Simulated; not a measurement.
# BeNa− (triplet): one geometry, many settings at distance Be1–Na2 = 2.489 Å

Aim: run BeNa− (triplet) at one geometry under a spread of methods and options, and see what each costs and gives.

The runs use an electronic-structure code, Gaussian basis; the settings change from run to run.

46 further runs of the same task are left out: 22 for a known fault of the program, 18 that didn't finish, 6 set aside as unsound or not needed.

### 1 The system

The geometry derives from a PBE0/def2-TZVPD stationary point (not a proven minimum). One bond is set to the value named and the two fragments are kept rigid.

2 atoms, charge -1, spin multiplicity 3.

Atoms are counted from 1 here; the program's logs count them from 0.

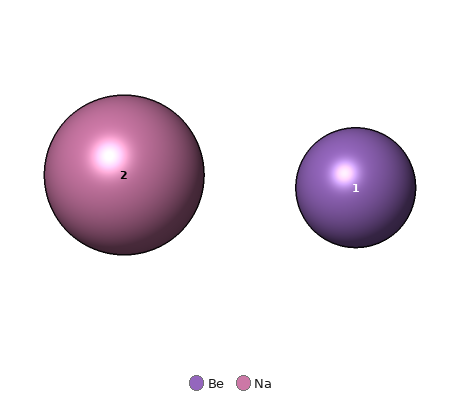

The structure; beryllium purple, sodium pink; atoms are numbered from 1 in the order of the file.

As a file:

| atom | x (Å) | y (Å) | z (Å) |
| --- | --- | --- | --- |
| Be1 | 0.0000 | 0.0000 | 0.0000 |
| Na2 | 0.0000 | 0.0000 | 2.4890 |

### 2 NEVPT2(4,9)/def2-SVP

in.yaml

```yaml
crystal:
  periodic: [false, false, false]
  atoms:
    - {symbol: Be, position_ang: [0.000000, 0.000000, 0.000000]}
    - {symbol: Na, position_ang: [0.000000, 0.000000, 2.489000]}
basis:
  gaussian: {orbitals: def2-SVP}
total_charge: -1
magnetization: {spin_polarized: false, initial_magnetization: 2}
correlation: {method: sc_nevpt2, electrons: valence, active_space: {window: {electrons: 4, orbitals: 9}}}
```

The run is started by

```
> dft run in.yaml --threads 1 --pin off --events-out ev --progress --plain --max-ram 2393MiB
```

What it wrote:

```text
Functional definition: HF
  name "HF"
  cite "Fock, Z. Phys. 61, 126 (1930) doi:10.1007/BF01340294"
  parent pbe
  exchange = exact_x
  correlation = 0
263 factors; integrals over basis functions are off by at most 2.3e-4 eV
mean field evaluation 1: about -4797.0184 eV, gradient 4.7e0 eV
mean field evaluation 2: about -4797.0535 eV, gradient 4.7e0 eV
mean field evaluation 4: about -4797.8483 eV, gradient 1.1e0 eV
mean field evaluation 8: about -4797.9790 eV, gradient 3.3e-1 eV
mean field evaluation 16: about -4797.9847 eV, gradient 2.3e-6 eV
mean field evaluation 32: about -4797.8989 eV, gradient 4.0e-2 eV
mean field evaluation 64: about -4797.9305 eV, gradient 9.5e-1 eV
mean field evaluation 96: about -4797.8987 eV, gradient 1.0e-1 eV
mean field -4797.98468703 eV, -176.3226850576 hartree, gradient 2.1e-6 eV, S^2 2.000000; 9 other end points of the search recorded, 0 dependent functions left out
reference -4797.98468703 eV, -176.3226850576 hartree; 9, 7 occupied and 15, 17 virtual orbitals, 263 factors
state -4799.16864007 eV, -176.3661945294 hartree
state -4799.16864007 eV, -176.3661945294 hartree; corrected -4799.30570983 eV, -176.3712317500 hartree
Total energy: -4799.30570983 eV, -176.3712317500 hartree
```

It took 6.5 s on 1 thread of Arm Neoverse V1, shared host.

From the report: 420 determinants; active occupations 1.84, 0.99, 0.98, 0.07, 0.06, 0.03, 0.01, 0.01, 0.00.

### 3 NEVPT4(SD)(2,5)/6-31G

in.yaml

```yaml
crystal:
  periodic: [false, false, false]
  atoms:
    - {symbol: Be, position_ang: [0.000000, 0.000000, 0.000000]}
    - {symbol: Na, position_ang: [0.000000, 0.000000, 2.489000]}
basis:
  gaussian: {orbitals: 6-31G}
total_charge: -1
magnetization: {spin_polarized: false, initial_magnetization: 2}
correlation: {method: fic_nevpt4_sd, electrons: outside_noble_gas, active_space: {window: {electrons: 2, orbitals: 5}}}
```

Launched as before.

What it wrote (excerpt; [...] marks lines left out):

```text
Functional definition: HF
  name "HF"
  cite "Fock, Z. Phys. 61, 126 (1930) doi:10.1007/BF01340294"
  parent pbe
[...]
257 factors; integrals over basis functions are off by at most 2.5e-4 eV
[...]
mean field -4799.69052972 eV, -176.3853736203 hartree, gradient 2.2e-6 eV, S^2 2.000000; 14 other end points of the search recorded, 0 dependent functions left out
reference -4799.69052972 eV, -176.3853736203 hartree; 9, 7 occupied and 13, 15 virtual orbitals, 257 factors
state -4799.80922659 eV, -176.3897356496 hartree
state -4799.80922659 eV, -176.3897356496 hartree; corrected -4800.93670879 eV, -176.4311698563 hartree
WARN: 1 active orbitals are nearly empty or full. The corrections depend on them more than the energy does, and are more stable in an active space without them
Total energy: -4800.93670879 eV, -176.4311698563 hartree
```

Run time: 0.93 s. Hardware: 1 thread of Arm Neoverse V1, shared host.

From the report: 8 determinants; active occupations 0.97, 0.97, 0.03, 0.03, 0.00. The report marks this result as in doubt.

### 4 CCSDT on UHF/cc-pVDZ

in.yaml

```yaml
crystal:
  periodic: [false, false, false]
  atoms:
    - {symbol: Be, position_ang: [0.000000, 0.000000, 0.000000]}
    - {symbol: Na, position_ang: [0.000000, 0.000000, 2.489000]}
basis:
  gaussian: {orbitals: cc-pVDZ}
total_charge: -1
magnetization: {spin_polarized: true, initial_magnetization: 2}
correlation: {method: ccsdt, electrons: all}
```

Same command.

What it wrote (excerpt; [...] marks lines left out):

```text
Functional definition: HF
  name "HF"
  cite "Fock, Z. Phys. 61, 126 (1930) doi:10.1007/BF01340294"
  parent pbe
[...]
563 factors; integrals over basis functions are off by at most 1.7e-7 eV
[...]
mean field -4800.38246938 eV, -176.4108019338 hartree, gradient 2.9e-6 eV, S^2 2.180531; 20 other end points of the search recorded, 0 dependent functions left out
determinant -4800.38246938 eV, -176.4108019338 hartree, with singles and doubles -4801.88048045 eV, -176.4658528249 hartree
determinant -4800.37690737 eV, -176.4105975333 hartree, with singles and doubles -4801.90775587 eV, -176.4668551784 hartree
determinant -4800.22707085 eV, -176.4050911430 hartree, with singles and doubles -4801.66900989 eV, -176.4580814255 hartree
determinant -4798.86132452 eV, -176.3549008911 hartree, with singles and doubles -4800.30600002 eV, -176.4079917363 hartree
[...]
determinant -4797.59052880 eV, -176.3082000096 hartree, with singles and doubles -4798.89253514 eV, -176.3560478603 hartree
determinant -4797.38801580 eV, -176.3007577944 hartree, with singles and doubles -4798.89545805 eV, -176.3561552751 hartree
determinant -4800.38246938 eV, -176.4108019338 hartree, with singles and doubles -4801.90751066 eV, -176.4668461668 hartree
determinant -4800.37690737 eV, -176.4105975333 hartree, with singles and doubles -4801.91290217 eV, -176.4670443013 hartree
determinant -4800.22707085 eV, -176.4050911430 hartree, with singles and doubles -4801.66889452 eV, -176.4580771855 hartree
reference -4800.37690737 eV, -176.4105975333 hartree; 9, 7 occupied and 23, 25 virtual orbitals, 563 factors
second order -0.90458732 eV of doubles, -0.00000000 eV of singles
cycle   1  -1.18213242 eV  change   -2.8e-1 eV  update   8.7e-2
[...]
cycle  20  -1.63500647 eV  change    1.2e-6 eV  update   2.0e-6
Total energy: -4802.01191383 eV, -176.4706829127 hartree
```

Run time: 22 s. Hardware: 1 thread of Arm Neoverse V1, shared host.

From the report: ⟨S²⟩ of the determinant 2.183 (pure triplet: 2.00); correlation -1.6350 eV; T1 0.048; largest double amplitude 0.13.

### 5 CCSD(T) on ROHF/pcseg-2

in.yaml

```yaml
crystal:
  periodic: [false, false, false]
  atoms:
    - {symbol: Be, position_ang: [0.000000, 0.000000, 0.000000]}
    - {symbol: Na, position_ang: [0.000000, 0.000000, 2.489000]}
basis:
  gaussian: {orbitals: pcseg-2}
total_charge: -1
magnetization: {spin_polarized: false, initial_magnetization: 2}
correlation: {method: ccsd_t, electrons: valence, diis_vectors: 1}
output: {forces: true}
```

Launched as before.

What it wrote (excerpt; [...] marks lines left out):

```text
Functional definition: HF
  name "HF"
  cite "Fock, Z. Phys. 61, 126 (1930) doi:10.1007/BF01340294"
  parent pbe
[...]
318 factors; integrals over basis functions are off by at most 1.1e-3 eV
[...]
mean field -4799.98925841 eV, -176.3963516970 hartree, gradient 2.3e-6 eV, S^2 2.000000; 22 other end points of the search recorded, 0 dependent functions left out
[...]
determinant -4799.98925841 eV, -176.3963516970 hartree, with singles and doubles -4801.94399571 eV, -176.4681869679 hartree
determinant -4799.92602929 eV, -176.3940280697 hartree, with singles and doubles -4801.81545305 eV, -176.4634631122 hartree
determinant -4798.69783355 eV, -176.3488927089 hartree, with singles and doubles -4800.74028853 eV, -176.4239515450 hartree
determinant -4798.19546165 eV, -176.3304308820 hartree, with singles and doubles -4800.38844655 eV, -176.4110215904 hartree
[...]
determinant -4799.92602929 eV, -176.3940280697 hartree, with singles and doubles -4801.81517852 eV, -176.4634530235 hartree
1 core orbitals not correlated: weight in the atoms' cores, before any rotation towards them, 1.000 or more for the frozen orbitals, at most 0.000 for the correlated occupied ones
reference -4799.98925841 eV, -176.3963516970 hartree; 8, 6 occupied and 25, 27 virtual orbitals, 318 factors
second order -1.40758980 eV of doubles, -0.01938307 eV of singles
cycle   1  -1.95409403 eV  change   -6.8e-7 eV  update   5.2e-6
[...]
cycle   4  -1.95409303 eV  change   -1.1e-8 eV  update   1.4e-8
perturbative correction -0.06655019 eV, -0.0024456744 hartree
[...]
Total energy: -4802.00990163 eV, -176.4706089656 hartree
Atom 0 at     0.000000     0.000000     0.000000 Å, force    -0.000000    -0.000000    -0.712327 eV/Å
Atom 1 at     0.000000     0.000000     2.489000 Å, force     0.000000    -0.000000     0.712327 eV/Å
Dipole moment:    -0.000000     0.000000     0.226337 e Å
```

Wall time 9.5 s (1 thread of Arm Neoverse V1, shared host).

From the report: correlation -2.0206 eV; T1 0.030; largest double amplitude 0.11.

### 6 CCSD(T) on ROHF/def2-TZVP

in.yaml

```yaml
crystal:
  periodic: [false, false, false]
  atoms:
    - {symbol: Be, position_ang: [0.000000, 0.000000, 0.000000]}
    - {symbol: Na, position_ang: [0.000000, 0.000000, 2.489000]}
basis:
  gaussian: {orbitals: def2-TZVP}
total_charge: -1
magnetization: {spin_polarized: false, initial_magnetization: 2}
correlation: {method: ccsd_t, electrons: valence, diis_vectors: 4}
accuracy: high
```

Launched as before.

What it wrote (excerpt; [...] marks lines left out):

```text
Functional definition: HF
  name "HF"
  cite "Fock, Z. Phys. 61, 126 (1930) doi:10.1007/BF01340294"
  parent pbe
[...]
814 factors; integrals over basis functions are off by at most 3.6e-9 eV
[...]
mean field -4800.22572733 eV, -176.4050417695 hartree, gradient 7.8e-8 eV, S^2 2.000000; 24 other end points of the search recorded, 0 dependent functions left out
[...]
determinant -4800.22572733 eV, -176.4050417695 hartree, with singles and doubles -4807.28760548 eV, -176.6645610048 hartree
determinant -4800.22522126 eV, -176.4050231716 hartree, with singles and doubles -4807.29802435 eV, -176.6649438912 hartree
determinant -4800.21068521 eV, -176.4044889819 hartree, with singles and doubles -4807.14907735 eV, -176.6594701900 hartree
determinant -4799.06249372 eV, -176.3622937230 hartree, with singles and doubles -4806.22880419 eV, -176.6256507749 hartree
[...]
determinant -4800.22572733 eV, -176.4050417695 hartree, with singles and doubles -4807.29373890 eV, -176.6647864037 hartree
determinant -4800.22522126 eV, -176.4050231716 hartree, with singles and doubles -4807.29594376 eV, -176.6648674310 hartree
determinant -4800.21068521 eV, -176.4044889819 hartree, with singles and doubles -4807.14847216 eV, -176.6594479497 hartree
1 core orbitals not correlated: weight in the atoms' cores, before any rotation towards them, 1.000 or more for the frozen orbitals, at most 0.000 for the correlated occupied ones
reference -4800.22522126 eV, -176.4050231716 hartree; 8, 6 occupied and 42, 44 virtual orbitals, 814 factors
second order -6.27546220 eV of doubles, -0.03231957 eV of singles
cycle   1  -7.07072405 eV  change   -1.5e-6 eV  update   4.6e-6
[...]
cycle  17  -7.07072381 eV  change   5.2e-10 eV  update   1.2e-9
perturbative correction -0.13749214 eV, -0.0050527430 hartree
Total energy: -4807.43343721 eV, -176.6699202221 hartree
```

It took 28 s on 1 thread of Arm Neoverse V1, shared host.

From the report: correlation -7.2082 eV; T1 0.033; largest double amplitude 0.10.

### 7 BCCD on ROHF/cc-pVDZ

in.yaml

```yaml
crystal:
  periodic: [false, false, false]
  atoms:
    - {symbol: Be, position_ang: [0.000000, 0.000000, 0.000000]}
    - {symbol: Na, position_ang: [0.000000, 0.000000, 2.489000]}
basis:
  gaussian: {orbitals: cc-pVDZ}
total_charge: -1
magnetization: {spin_polarized: false, initial_magnetization: 2}
correlation: {method: bccd, electrons: all, diis_vectors: 2}
accuracy: high
scf: {omitted_lower_state_checks: [cluster_reference]}
```

Launched as before.

What it wrote (excerpt; [...] marks lines left out):

```text
Functional definition: HF
  name "HF"
  cite "Fock, Z. Phys. 61, 126 (1930) doi:10.1007/BF01340294"
  parent pbe
[...]
616 factors; integrals over basis functions are off by at most 2.8e-9 eV
[...]
mean field -4800.26590135 eV, -176.4065181374 hartree, gradient 2.3e-8 eV, S^2 2.000000; 15 other end points of the search recorded, 0 dependent functions left out
reference -4800.26590135 eV, -176.4065181374 hartree; 9, 7 occupied and 23, 25 virtual orbitals, 616 factors
second order -1.07141987 eV of doubles, -0.02606250 eV of singles
cycle   1  -1.41648777 eV  change   -3.2e-1 eV  update   8.3e-2
[...]
cycle  52  -1.64707486 eV  change  -3.7e-10 eV  update   1.2e-9
Total energy: -4801.91297620 eV, -176.4670470220 hartree
Checks for a lower state left out: cluster_reference
```

Wall time 3.2 s (1 thread of Arm Neoverse V1, shared host).

From the report: correlation -1.6471 eV; largest double amplitude 0.11.

### 8 CCSDT(Q)/B/def2-SVPD

in.yaml

```yaml
crystal:
  periodic: [false, false, false]
  atoms:
    - {symbol: Be, position_ang: [0.000000, 0.000000, 0.000000]}
    - {symbol: Na, position_ang: [0.000000, 0.000000, 2.489000]}
basis:
  gaussian: {orbitals: def2-SVPD}
total_charge: -1
magnetization: {spin_polarized: false, initial_magnetization: 2}
hamiltonian: {xc: {name: B3LYP}}
correlation: {method: ccsdt_q_b, electrons: outside_noble_gas}
output: {forces: true}
```

The command is unchanged.

What it wrote (excerpt; [...] marks lines left out):

```text
Functional definition: B3LYP
  name "B3LYP"
  cite "Stephens, Devlin, Chabalowski & Frisch, J. Phys. Chem. 98, 11623 (1994) doi:10.1021/j100096a001"
  cite "Becke, Phys. Rev. A 38, 3098 (1988) doi:10.1103/PhysRevA.38.3098"
  cite "Lee, Yang & Parr, Phys. Rev. B 37, 785 (1988) doi:10.1103/PhysRevB.37.785"
  cite "Vosko, Wilk & Nusair, Can. J. Phys. 58, 1200 (1980) doi:10.1139/p80-159"
[...]
517 factors; integrals over basis functions are off by at most 1.7e-7 eV
[...]
mean field -4813.62356185 eV, -176.8974031069 hartree, gradient 1.1e-6 eV, S^2 2.000000; 16 other end points of the search recorded, 0 dependent functions left out
[...]
6 core orbitals not correlated: weight in the atoms' cores, before any rotation towards them, 1.000 or more for the frozen orbitals, at most 0.000 for the correlated occupied ones
reference -4797.97545709 eV, -176.3223458636 hartree; 3, 1 occupied and 21, 23 virtual orbitals, 517 factors
second order -0.90787670 eV of doubles, -0.10937794 eV of singles
cycle   1  -1.31304539 eV  change   -3.0e-1 eV  update   8.9e-2
[...]
cycle  24  -1.61984952 eV  change    1.4e-8 eV  update   5.4e-8
perturbative correction -0.00198295 eV, -0.0000728722 hartree
[...]
Total energy: -4799.59728956 eV, -176.3819471075 hartree
Atom 0 at     0.000000     0.000000     0.000000 Å, force    -0.000000     0.000000    -0.956610 eV/Å
Atom 1 at     0.000000     0.000000     2.489000 Å, force     0.000000    -0.000000     0.956610 eV/Å
Dipole moment:     0.000000     0.000000     0.106198 e Å
```

Wall time 18 s (1 thread of Arm Neoverse V1, shared host).

From the report: correlation -1.6218 eV; T1 0.056; largest double amplitude 0.13. The orbitals are Kohn-Sham ones, so correlation energy and T1 don't compare with those on Hartree-Fock orbitals.

### 9 CCSDT(Q)/B on ROHF/x2c-TZVPPall

in.yaml

```yaml
crystal:
  periodic: [false, false, false]
  atoms:
    - {symbol: Be, position_ang: [0.000000, 0.000000, 0.000000]}
    - {symbol: Na, position_ang: [0.000000, 0.000000, 2.489000]}
basis:
  gaussian: {orbitals: x2c-TZVPPall}
total_charge: -1
magnetization: {spin_polarized: false, initial_magnetization: 2}
correlation: {method: ccsdt_q_b, electrons: outside_noble_gas, diis_vectors: 4}
output: {forces: true}
```

Launched as before.

What it wrote (excerpt; [...] marks lines left out):

```text
Functional definition: HF
  name "HF"
  cite "Fock, Z. Phys. 61, 126 (1930) doi:10.1007/BF01340294"
  parent pbe
[...]
724 factors; integrals over basis functions are off by at most 2.1e-7 eV
[...]
mean field -4805.96552858 eV, -176.6159755748 hartree, gradient 2.5e-8 eV, S^2 2.000000; 23 other end points of the search recorded, 0 dependent functions left out
[...]
determinant -4805.96552858 eV, -176.6159755748 hartree, with singles and doubles -4807.58133158 eV, -176.6753552400 hartree
determinant -4805.96505910 eV, -176.6159583218 hartree, with singles and doubles -4807.59154504 eV, -176.6757305777 hartree
determinant -4805.94820723 eV, -176.6153390271 hartree, with singles and doubles -4807.43759390 eV, -176.6700729775 hartree
determinant -4804.80274686 eV, -176.5732441348 hartree, with singles and doubles -4806.56313730 eV, -176.6379372904 hartree
[...]
determinant -4805.94820723 eV, -176.6153390271 hartree, with singles and doubles -4807.43126963 eV, -176.6698405649 hartree
6 core orbitals not correlated: weight in the atoms' cores, before any rotation towards them, 1.000 or more for the frozen orbitals, at most 0.000 for the correlated occupied ones
reference -4805.96505910 eV, -176.6159583218 hartree; 3, 1 occupied and 42, 44 virtual orbitals, 724 factors
second order -1.03183178 eV of doubles, -0.03196731 eV of singles
cycle   1  -1.38550742 eV  change   -3.2e-1 eV  update   8.7e-2
[...]
cycle  24  -1.71866062 eV  change   -1.7e-7 eV  update   2.8e-7
perturbative correction -0.00215928 eV, -0.0000793519 hartree
[...]
Total energy: -4807.68587899 eV, -176.6791972865 hartree
Relativity: scalar
Atom 0 at     0.000000     0.000000     0.000000 Å, force    -0.000000    -0.000000    -0.784699 eV/Å
Atom 1 at     0.000000     0.000000     2.489000 Å, force     0.000000    -0.000000     0.784699 eV/Å
Dipole moment:    -0.000000     0.000000     0.061984 e Å
```

It took 61 s on 1 thread of Arm Neoverse V1, shared host; peak memory 0.71 GiB.

From the report: correlation -1.7208 eV; T1 0.064; largest double amplitude 0.13.

### 10 CISDT/pcseg-2

in.yaml

```yaml
crystal:
  periodic: [false, false, false]
  atoms:
    - {symbol: Be, position_ang: [0.000000, 0.000000, 0.000000]}
    - {symbol: Na, position_ang: [0.000000, 0.000000, 2.489000]}
basis:
  gaussian: {orbitals: pcseg-2}
total_charge: -1
magnetization: {spin_polarized: false, initial_magnetization: 2}
correlation: {active_space: {ras: {orbitals: [1, 2, 25], electrons: 4, max_holes: 3, max_particles: 3}, fixed_orbitals: true}}
output: {forces: true}
```

Launched as before.

What it wrote (excerpt; [...] marks lines left out):

```text
Functional definition: HF
  name "HF"
  cite "Fock, Z. Phys. 61, 126 (1930) doi:10.1007/BF01340294"
  parent pbe
[...]
318 factors; integrals over basis functions are off by at most 1.1e-3 eV
[...]
mean field -4799.98925841 eV, -176.3963516970 hartree, gradient 2.3e-6 eV, S^2 2.000000; 12 other end points of the search recorded, 0 dependent functions left out
reference -4799.98925841 eV, -176.3963516970 hartree; 9, 7 occupied and 25, 27 virtual orbitals, 318 factors
state -4801.45753516 eV, -176.4503098722 hartree
[...]
Total energy: -4801.45753516 eV, -176.4503098722 hartree
Atom 0 at     0.000000     0.000000     0.000000 Å, force    -0.000000    -0.000000    -0.767667 eV/Å
Atom 1 at     0.000000     0.000000     2.489000 Å, force     0.000000     0.000000     0.767667 eV/Å
Dipole moment:    -0.000000     0.000000     0.193544 e Å
```

Run time: 1.3 s. Hardware: 1 thread of Arm Neoverse V1, shared host.

From the report: 13,608 determinants.

### 11 All runs side by side

 † marks a result that the program doubts.

| level | correlated | functions | energy (eV) | time |
| --- | --- | --- | --- | --- |
| NEVPT2(4,9)/def2-SVP | valence | 24 | -4799.3057 | 6.5 s |
| NEVPT4(SD)(2,5)/6-31G † | outside noble gas | 22 | -4800.9367 | 0.93 s |
| CCSDT on UHF/cc-pVDZ | all | 32 | -4802.0119 | 22 s |
| CCSD(T) on ROHF/pcseg-2 | valence | 34 | -4802.0099 | 9.5 s |
| CCSD(T) on ROHF/def2-TZVP | valence | 51 | -4807.4334 | 28 s |
| BCCD on ROHF/cc-pVDZ | all | 32 | -4801.9130 | 3.2 s |
| CCSDT(Q)/B/def2-SVPD (on B3LYP orbitals) | outside noble gas | 30 | -4799.5973 | 18 s |
| CCSDT(Q)/B on ROHF/x2c-TZVPPall | outside noble gas | 51 | -4807.6859 | 61 s |
| CISDT/pcseg-2 | outside noble gas | 34 | -4801.4575 | 1.3 s |

### 12 What came out

| quantity | value |
| --- | --- |
| runs | 9 |
| quickest | NEVPT4(SD)(2,5)/6-31G †, 0.93 s |
| slowest | CCSDT(Q)/B on ROHF/x2c-TZVPPall, 61 s |

**Reading.** Total energies in different bases, with other cores or another treatment of relativity can't be set against each other. CCSDT(Q)/B on ROHF/x2c-TZVPPall took 66 times as long as NEVPT4(SD)(2,5)/6-31G †; the jobs differ in more than the method.
